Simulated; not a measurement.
# BNHS (quartet): wB97M-V, B2PLYP, RPA-PBE over vertical spin and charge gaps and displaced geometries, cc-pVDZ

Aim: run BNHS (quartet) with these functionals over vertical spin and charge gaps and displaced geometries, and hold them against the top wave-function level at the same points.

The runs use an electronic-structure code, Gaussian basis; cc-pVDZ, all electrons in the functionals, frozen cores in the correlation of double hybrids and RPA.

Plan: wB97M-V, B2PLYP, RPA-PBE, at charge 0, quartet; charge 0, doublet; charge 0, sextet; charge 1, triplet; charge 1, quintet; displaced geometry v1; displaced geometry v2.

32 further runs of the same task are left out: 6 for a known fault of the program, 14 that didn't finish, 12 set aside as unsound or not needed. Runs told in other sessions of the task aren't counted.

### Step 1. The system

The geometry is a PBE0/def2-TZVP stationary point (not a proven minimum).

4 atoms, charge 0, spin multiplicity 4.

Atoms are counted from 1 here; the program's logs count them from 0.

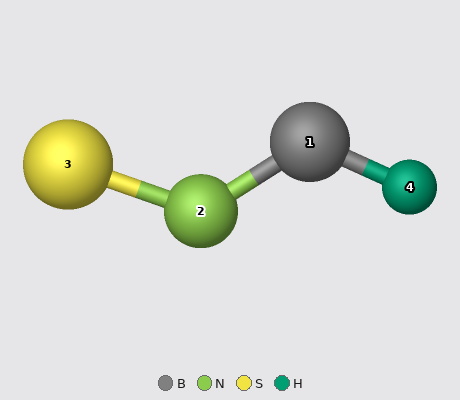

The geometry (boron grey, nitrogen green, sulfur yellow, hydrogen teal); atoms are numbered from 1 in the order of the file.

No dispersion term is added; wB97M-V holds VV10 nonlocal correlation.

The geometry shown and the zero of energy belong to the point charge 0, quartet. The yardstick, UCCSDT(Q), and other wave-function levels (R restricted, U unrestricted, valence and pair active spaces) come from earlier runs.

### Step 2. wB97M-V, charge 0, quartet

File in.yaml:

```yaml
crystal:
  periodic: [false, false, false]
  atoms:
    - {symbol: B, position_ang: [0.000000, -0.350038, 1.730287]}
    - {symbol: N, position_ang: [0.000000, 0.423569, 0.546386]}
    - {symbol: S, position_ang: [0.000000, -0.071192, -0.910810]}
    - {symbol: H, position_ang: [0.000000, 0.133189, 2.823497]}
basis:
  gaussian: {orbitals: cc-pVDZ}
magnetization: {spin_polarized: true, initial_magnetization: 3}
hamiltonian: {xc: {name: wB97M-V}}
output: {orbitals: {seedname: orbitals}}
```

Launch:

```console
dft run in.yaml --threads 1 --pin off --events-out ev --progress --plain --max-ram 2393MiB
```

Log, cut to the lines that bear on the results:

```text
Functional definition: wB97M-V
  name "wB97M-V"
  cite "Mardirossian & Head-Gordon, J. Chem. Phys. 144, 214110 (2016) doi:10.1063/1.4952647"
  cite "Becke, J. Chem. Phys. 107, 8554 (1997) doi:10.1063/1.475007"
  cite "Vydrov & Van Voorhis, J. Chem. Phys. 133, 244103 (2010) doi:10.1063/1.3521275"
  # Of w^i u^j: cxij and so on, Table III.
[...]
  gx(w, u) = 1 - cx + cx01*u + cx10*w
  gss(w, u) = css00 + css04*u^4 + css10*w + css20*w^2 + css43*w^4*u^3
  gos(w, u) = cos00 + cos10*w + (cos20 + cos21*u)*w^2 + (cos60 + cos61*u)*w^6
[...]
      + integral(e_c_pw_mod_opposite_spin*gos(b97_w_opposite, b97_u_opposite)) + vv10(b, c)
505 factors; integrals over basis functions are off by at most 9.9e-4 eV
147 factors; integrals over basis functions are off by at most 1.2e-5 eV
[...]
mean field -13012.74907893 eV, -478.2097082925 hartree, gradient 6.8e-5 eV, S^2 3.755433; 0 other end points of the search recorded, 0 dependent functions left out
reference -13012.74911003 eV, -478.2097094354 hartree; 16, 13 occupied and 35, 38 virtual orbitals, 505 factors
Total energy: -13012.74911003 eV, -478.2097094354 hartree
```

Run time: 5.5 s. Hardware: 1 thread of AMD EPYC 7B13, shared host.

From the report: ⟨S²⟩ of the determinant 3.755 (pure quartet: 3.75).

### Step 3. wB97M-V, charge 0, doublet

Edit in.yaml of step 2 so:

```diff
@@ -9,4 +9,4 @@
   gaussian: {orbitals: cc-pVDZ}
-magnetization: {spin_polarized: true, initial_magnetization: 3}
+magnetization: {spin_polarized: true, initial_magnetization: 1}
 hamiltonian: {xc: {name: wB97M-V}}
-output: {orbitals: {seedname: orbitals}}
+output: {forces: true, orbitals: {seedname: orbitals}}
```

The command is unchanged.

Log, cut to the lines that bear on the results:

```text
Functional definition: wB97M-V
  name "wB97M-V"
  cite "Mardirossian & Head-Gordon, J. Chem. Phys. 144, 214110 (2016) doi:10.1063/1.4952647"
  cite "Becke, J. Chem. Phys. 107, 8554 (1997) doi:10.1063/1.475007"
  cite "Vydrov & Van Voorhis, J. Chem. Phys. 133, 244103 (2010) doi:10.1063/1.3521275"
  # Of w^i u^j: cxij and so on, Table III.
[...]
  gx(w, u) = 1 - cx + cx01*u + cx10*w
  gss(w, u) = css00 + css04*u^4 + css10*w + css20*w^2 + css43*w^4*u^3
  gos(w, u) = cos00 + cos10*w + (cos20 + cos21*u)*w^2 + (cos60 + cos61*u)*w^6
[...]
      + integral(e_c_pw_mod_opposite_spin*gos(b97_w_opposite, b97_u_opposite)) + vv10(b, c)
505 factors; integrals over basis functions are off by at most 9.9e-4 eV
147 factors; integrals over basis functions are off by at most 1.2e-5 eV
[...]
mean field -13013.45053097 eV, -478.2354861795 hartree, gradient 1.0e-5 eV, S^2 0.975157; 3 other end points of the search recorded, 0 dependent functions left out
[...]
reference -13013.45056239 eV, -478.2354873344 hartree; 15, 14 occupied and 36, 37 virtual orbitals, 505 factors
Total energy: -13013.45056239 eV, -478.2354873344 hartree
Atom 0 at     0.000000    -0.350038     1.730287 Å, force    -0.000000     4.268326    -1.582368 eV/Å
Atom 1 at     0.000000     0.423569     0.546386 Å, force     0.000000    -3.532025     5.578707 eV/Å
Atom 2 at     0.000000    -0.071192    -0.910810 Å, force     0.000000     0.021042    -4.469460 eV/Å
Atom 3 at     0.000000     0.133189     2.823497 Å, force     0.000000    -0.757343     0.473121 eV/Å
Dipole moment:     0.000000    -0.189543     0.264934 e Å
```

Run time: 16 s. Hardware: 1 thread of AMD EPYC 7B13, shared host.

From the report: ⟨S²⟩ of the determinant 0.975 (pure doublet: 0.75).

From charge 0, quartet: -0.701 eV.

### Step 4. wB97M-V, charge 0, sextet

Edit in.yaml of step 3 so:

```diff
@@ -9,3 +9,3 @@
   gaussian: {orbitals: cc-pVDZ}
-magnetization: {spin_polarized: true, initial_magnetization: 1}
+magnetization: {spin_polarized: true, initial_magnetization: 5}
 hamiltonian: {xc: {name: wB97M-V}}
```

Launched as before.

Log, cut to the lines that bear on the results:

```text
Functional definition: wB97M-V
  name "wB97M-V"
  cite "Mardirossian & Head-Gordon, J. Chem. Phys. 144, 214110 (2016) doi:10.1063/1.4952647"
  cite "Becke, J. Chem. Phys. 107, 8554 (1997) doi:10.1063/1.475007"
  cite "Vydrov & Van Voorhis, J. Chem. Phys. 133, 244103 (2010) doi:10.1063/1.3521275"
  # Of w^i u^j: cxij and so on, Table III.
[...]
  gx(w, u) = 1 - cx + cx01*u + cx10*w
  gss(w, u) = css00 + css04*u^4 + css10*w + css20*w^2 + css43*w^4*u^3
  gos(w, u) = cos00 + cos10*w + (cos20 + cos21*u)*w^2 + (cos60 + cos61*u)*w^6
[...]
      + integral(e_c_pw_mod_opposite_spin*gos(b97_w_opposite, b97_u_opposite)) + vv10(b, c)
505 factors; integrals over basis functions are off by at most 9.9e-4 eV
147 factors; integrals over basis functions are off by at most 1.2e-5 eV
[...]
mean field -13005.24521780 eV, -477.9339464824 hartree, gradient 1.6e-5 eV, S^2 8.759144; 3 other end points of the search recorded, 0 dependent functions left out
[...]
reference -13005.24524791 eV, -477.9339475889 hartree; 17, 12 occupied and 34, 39 virtual orbitals, 505 factors
Total energy: -13005.24524791 eV, -477.9339475889 hartree
Atom 0 at     0.000000    -0.350038     1.730287 Å, force     0.000000    -5.361331     0.871398 eV/Å
Atom 1 at     0.000000     0.423569     0.546386 Å, force    -0.000000     3.796104    -0.634689 eV/Å
Atom 2 at     0.000000    -0.071192    -0.910810 Å, force     0.000000    -0.681296    -1.793046 eV/Å
Atom 3 at     0.000000     0.133189     2.823497 Å, force    -0.000000     2.246524     1.556337 eV/Å
Dipole moment:    -0.000000     0.282051    -0.444643 e Å
```

Run time: 9 s. Hardware: 1 thread of AMD EPYC 7B13, shared host.

From the report: ⟨S²⟩ of the determinant 8.759 (pure sextet: 8.75).

From charge 0, quartet: +7.504 eV.

### Step 5. wB97M-V, charge 1, triplet

Edit in.yaml of step 4 so:

```diff
@@ -9,3 +9,4 @@
   gaussian: {orbitals: cc-pVDZ}
-magnetization: {spin_polarized: true, initial_magnetization: 5}
+total_charge: 1
+magnetization: {spin_polarized: true, initial_magnetization: 2}
 hamiltonian: {xc: {name: wB97M-V}}
```

Same command.

Log, cut to the lines that bear on the results:

```text
Functional definition: wB97M-V
  name "wB97M-V"
  cite "Mardirossian & Head-Gordon, J. Chem. Phys. 144, 214110 (2016) doi:10.1063/1.4952647"
  cite "Becke, J. Chem. Phys. 107, 8554 (1997) doi:10.1063/1.475007"
  cite "Vydrov & Van Voorhis, J. Chem. Phys. 133, 244103 (2010) doi:10.1063/1.3521275"
  # Of w^i u^j: cxij and so on, Table III.
[...]
  gx(w, u) = 1 - cx + cx01*u + cx10*w
  gss(w, u) = css00 + css04*u^4 + css10*w + css20*w^2 + css43*w^4*u^3
  gos(w, u) = cos00 + cos10*w + (cos20 + cos21*u)*w^2 + (cos60 + cos61*u)*w^6
[...]
      + integral(e_c_pw_mod_opposite_spin*gos(b97_w_opposite, b97_u_opposite)) + vv10(b, c)
505 factors; integrals over basis functions are off by at most 9.9e-4 eV
147 factors; integrals over basis functions are off by at most 1.2e-5 eV
[...]
mean field -13005.29563681 eV, -477.9357993467 hartree, gradient 5.9e-5 eV, S^2 2.006689; 0 other end points of the search recorded, 0 dependent functions left out
[...]
reference -13005.29566799 eV, -477.9358004927 hartree; 15, 13 occupied and 36, 38 virtual orbitals, 505 factors
Total energy: -13005.29566799 eV, -477.9358004927 hartree
Atom 0 at     0.000000    -0.350038     1.730287 Å, force    -0.000000     5.156973    -2.113860 eV/Å
Atom 1 at     0.000000     0.423569     0.546386 Å, force    -0.000000    -3.820302     3.783530 eV/Å
Atom 2 at     0.000000    -0.071192    -0.910810 Å, force     0.000000     0.124415    -2.333172 eV/Å
Atom 3 at     0.000000     0.133189     2.823497 Å, force     0.000000    -1.461085     0.663502 eV/Å
Dipole moment:     0.000000    -0.403135     0.524353 e Å
```

It took 6 s on 1 thread of AMD EPYC 7B13, shared host.

From the report: ⟨S²⟩ of the determinant 2.007 (pure triplet: 2.00).

From charge 0, quartet: +7.453 eV.

### Step 6. wB97M-V, charge 1, quintet

Edit in.yaml of step 5 so:

```diff
@@ -10,4 +10,4 @@
 total_charge: 1
-magnetization: {spin_polarized: true, initial_magnetization: 2}
+magnetization: {spin_polarized: true, initial_magnetization: 4}
 hamiltonian: {xc: {name: wB97M-V}}
-output: {forces: true, orbitals: {seedname: orbitals}}
+output: {orbitals: {seedname: orbitals}}
```

Launched as before.

Log, cut to the lines that bear on the results:

```text
Functional definition: wB97M-V
  name "wB97M-V"
  cite "Mardirossian & Head-Gordon, J. Chem. Phys. 144, 214110 (2016) doi:10.1063/1.4952647"
  cite "Becke, J. Chem. Phys. 107, 8554 (1997) doi:10.1063/1.475007"
  cite "Vydrov & Van Voorhis, J. Chem. Phys. 133, 244103 (2010) doi:10.1063/1.3521275"
  # Of w^i u^j: cxij and so on, Table III.
[...]
  gx(w, u) = 1 - cx + cx01*u + cx10*w
  gss(w, u) = css00 + css04*u^4 + css10*w + css20*w^2 + css43*w^4*u^3
  gos(w, u) = cos00 + cos10*w + (cos20 + cos21*u)*w^2 + (cos60 + cos61*u)*w^6
[...]
      + integral(e_c_pw_mod_opposite_spin*gos(b97_w_opposite, b97_u_opposite)) + vv10(b, c)
505 factors; integrals over basis functions are off by at most 9.9e-4 eV
147 factors; integrals over basis functions are off by at most 1.2e-5 eV
[...]
mean field -13000.17004660 eV, -477.7474373809 hartree, gradient 1.1e-5 eV, S^2 6.004846; 3 other end points of the search recorded, 0 dependent functions left out
reference -13000.17007734 eV, -477.7474385104 hartree; 16, 12 occupied and 35, 39 virtual orbitals, 505 factors
Total energy: -13000.17007734 eV, -477.7474385104 hartree
```

It took 8.5 s on 1 thread of AMD EPYC 7B13, shared host.

From the report: ⟨S²⟩ of the determinant 6.005 (pure quintet: 6.00).

From charge 0, quartet: +12.579 eV.

### Step 7. wB97M-V, displaced geometry v1

File in.yaml:

```yaml
crystal:
  periodic: [false, false, false]
  atoms:
    - {symbol: B, position_ang: [-0.024935, -0.369701, 1.763183]}
    - {symbol: N, position_ang: [-0.025768, 0.387764, 0.568129]}
    - {symbol: S, position_ang: [0.022196, -0.047687, -0.931680]}
    - {symbol: H, position_ang: [-0.080581, 0.093880, 2.832430]}
basis:
  gaussian: {orbitals: cc-pVDZ}
magnetization: {spin_polarized: true, initial_magnetization: 3}
hamiltonian: {xc: {name: wB97M-V}}
output: {forces: true, orbitals: {seedname: orbitals}}
```

Launched as before.

Log, cut to the lines that bear on the results:

```text
Functional definition: wB97M-V
  name "wB97M-V"
  cite "Mardirossian & Head-Gordon, J. Chem. Phys. 144, 214110 (2016) doi:10.1063/1.4952647"
  cite "Becke, J. Chem. Phys. 107, 8554 (1997) doi:10.1063/1.475007"
  cite "Vydrov & Van Voorhis, J. Chem. Phys. 133, 244103 (2010) doi:10.1063/1.3521275"
  # Of w^i u^j: cxij and so on, Table III.
[...]
  gx(w, u) = 1 - cx + cx01*u + cx10*w
  gss(w, u) = css00 + css04*u^4 + css10*w + css20*w^2 + css43*w^4*u^3
  gos(w, u) = cos00 + cos10*w + (cos20 + cos21*u)*w^2 + (cos60 + cos61*u)*w^6
[...]
      + integral(e_c_pw_mod_opposite_spin*gos(b97_w_opposite, b97_u_opposite)) + vv10(b, c)
505 factors; integrals over basis functions are off by at most 1.2e-3 eV
147 factors; integrals over basis functions are off by at most 1.2e-5 eV
[...]
mean field -13012.73581448 eV, -478.2092208331 hartree, gradient 4.1e-5 eV, S^2 3.755690; 0 other end points of the search recorded, 0 dependent functions left out
[...]
reference -13012.73584566 eV, -478.2092219790 hartree; 16, 13 occupied and 35, 38 virtual orbitals, 505 factors
Total energy: -13012.73584566 eV, -478.2092219790 hartree
Atom 0 at    -0.024935    -0.369701     1.763183 Å, force     0.049901    -0.816022    -0.747233 eV/Å
Atom 1 at    -0.025768     0.387764     0.568129 Å, force    -0.024248     0.477203    -0.248937 eV/Å
Atom 2 at     0.022196    -0.047687    -0.931680 Å, force     0.010853    -0.122023     0.154930 eV/Å
Atom 3 at    -0.080581     0.093880     2.832430 Å, force    -0.036505     0.460841     0.841241 eV/Å
Dipole moment:     0.005548     0.035414    -0.326552 e Å
```

Wall time 6 s (1 thread of AMD EPYC 7B13, shared host).

From the report: ⟨S²⟩ of the determinant 3.756 (pure quartet: 3.75).

From charge 0, quartet: +0.013 eV.

### Step 8. wB97M-V, displaced geometry v2

File in.yaml:

```yaml
crystal:
  periodic: [false, false, false]
  atoms:
    - {symbol: B, position_ang: [0.088864, -0.337362, 1.725215]}
    - {symbol: N, position_ang: [-0.076010, 0.444618, 0.552908]}
    - {symbol: S, position_ang: [0.000610, -0.082566, -0.912469]}
    - {symbol: H, position_ang: [0.083719, 0.066545, 2.840052]}
basis:
  gaussian: {orbitals: cc-pVDZ}
magnetization: {spin_polarized: true, initial_magnetization: 3}
hamiltonian: {xc: {name: wB97M-V}}
output: {orbitals: {seedname: orbitals}}
```

Same command.

Log, cut to the lines that bear on the results:

```text
Functional definition: wB97M-V
  name "wB97M-V"
  cite "Mardirossian & Head-Gordon, J. Chem. Phys. 144, 214110 (2016) doi:10.1063/1.4952647"
  cite "Becke, J. Chem. Phys. 107, 8554 (1997) doi:10.1063/1.475007"
  cite "Vydrov & Van Voorhis, J. Chem. Phys. 133, 244103 (2010) doi:10.1063/1.3521275"
  # Of w^i u^j: cxij and so on, Table III.
[...]
  gx(w, u) = 1 - cx + cx01*u + cx10*w
  gss(w, u) = css00 + css04*u^4 + css10*w + css20*w^2 + css43*w^4*u^3
  gos(w, u) = cos00 + cos10*w + (cos20 + cos21*u)*w^2 + (cos60 + cos61*u)*w^6
[...]
      + integral(e_c_pw_mod_opposite_spin*gos(b97_w_opposite, b97_u_opposite)) + vv10(b, c)
505 factors; integrals over basis functions are off by at most 1.2e-3 eV
147 factors; integrals over basis functions are off by at most 1.2e-5 eV
[...]
mean field -13012.75735472 eV, -478.2100124224 hartree, gradient 7.8e-5 eV, S^2 3.755422; 0 other end points of the search recorded, 0 dependent functions left out
reference -13012.75738587 eV, -478.2100135669 hartree; 16, 13 occupied and 35, 38 virtual orbitals, 505 factors
Total energy: -13012.75738587 eV, -478.2100135669 hartree
```

It took 6 s on 1 thread of AMD EPYC 7B13, shared host.

From the report: ⟨S²⟩ of the determinant 3.755 (pure quartet: 3.75).

From charge 0, quartet: -0.008 eV.

### Step 9. B2PLYP, charge 0, quartet

File in.yaml:

```yaml
crystal:
  periodic: [false, false, false]
  atoms:
    - {symbol: B, position_ang: [0.000000, -0.350038, 1.730287]}
    - {symbol: N, position_ang: [0.000000, 0.423569, 0.546386]}
    - {symbol: S, position_ang: [0.000000, -0.071192, -0.910810]}
    - {symbol: H, position_ang: [0.000000, 0.133189, 2.823497]}
basis:
  gaussian: {orbitals: cc-pVDZ}
magnetization: {spin_polarized: true, initial_magnetization: 3}
hamiltonian: {xc: {name: B2PLYP}}
correlation: {electrons: outside_noble_gas}
```

Launched as before.

Log, cut to the lines that bear on the results:

```text
Functional definition: B2PLYP
  name "B2PLYP"
  cite "Grimme, J. Chem. Phys. 124, 034108 (2006) doi:10.1063/1.2148954"
  cite "Becke, Phys. Rev. A 38, 3098 (1988) doi:10.1103/PhysRevA.38.3098"
  cite "Lee, Yang & Parr, Phys. Rev. B 37, 785 (1988) doi:10.1103/PhysRevB.37.785"
[...]
505 factors; integrals over basis functions are off by at most 9.9e-4 eV
[...]
mean field -13005.27492753 eV, -477.9350382947 hartree, gradient 8.5e-6 eV, S^2 3.764418; 0 other end points of the search recorded, 0 dependent functions left out
7 core orbitals not correlated: weight in the atoms' cores, before any rotation towards them, 1.000 or more for the frozen orbitals, at most 0.000 for the correlated occupied ones
reference -13005.27505480 eV, -477.9350429719 hartree; 9, 6 occupied and 35, 38 virtual orbitals, 505 factors
second order -11.27078245 eV of doubles, -0.00000000 eV of singles
Total energy: -13008.31816606 eV, -478.0468752480 hartree
```

It took 1.7 s on 1 thread of AMD EPYC 7B13, shared host.

From the report: ⟨S²⟩ of the determinant 3.764 (pure quartet: 3.75).

### Step 10. B2PLYP, charge 0, doublet

Edit in.yaml of step 9 so:

```diff
@@ -9,3 +9,3 @@
   gaussian: {orbitals: cc-pVDZ}
-magnetization: {spin_polarized: true, initial_magnetization: 3}
+magnetization: {spin_polarized: true, initial_magnetization: 1}
 hamiltonian: {xc: {name: B2PLYP}}
```

Same command.

Log, cut to the lines that bear on the results:

```text
Functional definition: B2PLYP
  name "B2PLYP"
  cite "Grimme, J. Chem. Phys. 124, 034108 (2006) doi:10.1063/1.2148954"
  cite "Becke, Phys. Rev. A 38, 3098 (1988) doi:10.1103/PhysRevA.38.3098"
  cite "Lee, Yang & Parr, Phys. Rev. B 37, 785 (1988) doi:10.1103/PhysRevB.37.785"
[...]
505 factors; integrals over basis functions are off by at most 9.9e-4 eV
[...]
mean field -13005.74051748 eV, -477.9521484098 hartree, gradient 2.1e-6 eV, S^2 1.374336; 9 other end points of the search recorded, 0 dependent functions left out
7 core orbitals not correlated: weight in the atoms' cores, before any rotation towards them, 1.000 or more for the frozen orbitals, at most 0.000 for the correlated occupied ones
reference -13005.74064302 eV, -477.9521530232 hartree; 8, 7 occupied and 36, 37 virtual orbitals, 505 factors
second order -11.74906250 eV of doubles, -0.00000000 eV of singles
Total energy: -13008.91288989 eV, -478.0687309456 hartree
```

Run time: 8 s. Hardware: 1 thread of AMD EPYC 7B13, shared host.

From the report: ⟨S²⟩ of the determinant 1.374 (pure doublet: 0.75). The determinant of B2PLYP (⟨S²⟩ 1.37) is far from a pure spin state, so its energy mixes those of several spin states; that is harmless only where they are near-degenerate.

From charge 0, quartet: -0.595 eV.

### Step 11. B2PLYP, charge 0, sextet

Edit in.yaml of step 10 so:

```diff
@@ -9,3 +9,3 @@
   gaussian: {orbitals: cc-pVDZ}
-magnetization: {spin_polarized: true, initial_magnetization: 1}
+magnetization: {spin_polarized: true, initial_magnetization: 5}
 hamiltonian: {xc: {name: B2PLYP}}
```

The command is unchanged.

Log, cut to the lines that bear on the results:

```text
Functional definition: B2PLYP
  name "B2PLYP"
  cite "Grimme, J. Chem. Phys. 124, 034108 (2006) doi:10.1063/1.2148954"
  cite "Becke, Phys. Rev. A 38, 3098 (1988) doi:10.1103/PhysRevA.38.3098"
  cite "Lee, Yang & Parr, Phys. Rev. B 37, 785 (1988) doi:10.1103/PhysRevB.37.785"
[...]
505 factors; integrals over basis functions are off by at most 9.9e-4 eV
[...]
mean field -12998.13255106 eV, -477.6725608006 hartree, gradient 3.2e-6 eV, S^2 8.769932; 5 other end points of the search recorded, 0 dependent functions left out
7 core orbitals not correlated: weight in the atoms' cores, before any rotation towards them, 1.000 or more for the frozen orbitals, at most 0.000 for the correlated occupied ones
reference -12998.13267979 eV, -477.6725655314 hartree; 10, 5 occupied and 34, 39 virtual orbitals, 505 factors
second order -10.50682927 eV of doubles, -0.00000000 eV of singles
Total energy: -13000.96952369 eV, -477.7768176219 hartree
```

It took 4.1 s on 1 thread of AMD EPYC 7B13, shared host.

From the report: ⟨S²⟩ of the determinant 8.770 (pure sextet: 8.75).

From charge 0, quartet: +7.349 eV.

### Step 12. B2PLYP, charge 1, triplet

Edit in.yaml of step 11 so:

```diff
@@ -9,3 +9,4 @@
   gaussian: {orbitals: cc-pVDZ}
-magnetization: {spin_polarized: true, initial_magnetization: 5}
+total_charge: 1
+magnetization: {spin_polarized: true, initial_magnetization: 2}
 hamiltonian: {xc: {name: B2PLYP}}
```

The command is unchanged.

Log, cut to the lines that bear on the results:

```text
Functional definition: B2PLYP
  name "B2PLYP"
  cite "Grimme, J. Chem. Phys. 124, 034108 (2006) doi:10.1063/1.2148954"
  cite "Becke, Phys. Rev. A 38, 3098 (1988) doi:10.1103/PhysRevA.38.3098"
  cite "Lee, Yang & Parr, Phys. Rev. B 37, 785 (1988) doi:10.1103/PhysRevB.37.785"
[...]
505 factors; integrals over basis functions are off by at most 9.9e-4 eV
[...]
mean field -12997.71221256 eV, -477.6571136459 hartree, gradient 6.5e-6 eV, S^2 2.012806; 0 other end points of the search recorded, 0 dependent functions left out
7 core orbitals not correlated: weight in the atoms' cores, before any rotation towards them, 1.000 or more for the frozen orbitals, at most 0.000 for the correlated occupied ones
reference -12997.71234127 eV, -477.6571183758 hartree; 8, 6 occupied and 36, 38 virtual orbitals, 505 factors
second order -11.61982799 eV of doubles, -0.00000000 eV of singles
Total energy: -13000.84969483 eV, -477.7724139924 hartree
```

Run time: 1.8 s. Hardware: 1 thread of AMD EPYC 7B13, shared host.

From the report: ⟨S²⟩ of the determinant 2.013 (pure triplet: 2.00).

From charge 0, quartet: +7.468 eV.

[end of part 1 of 2]
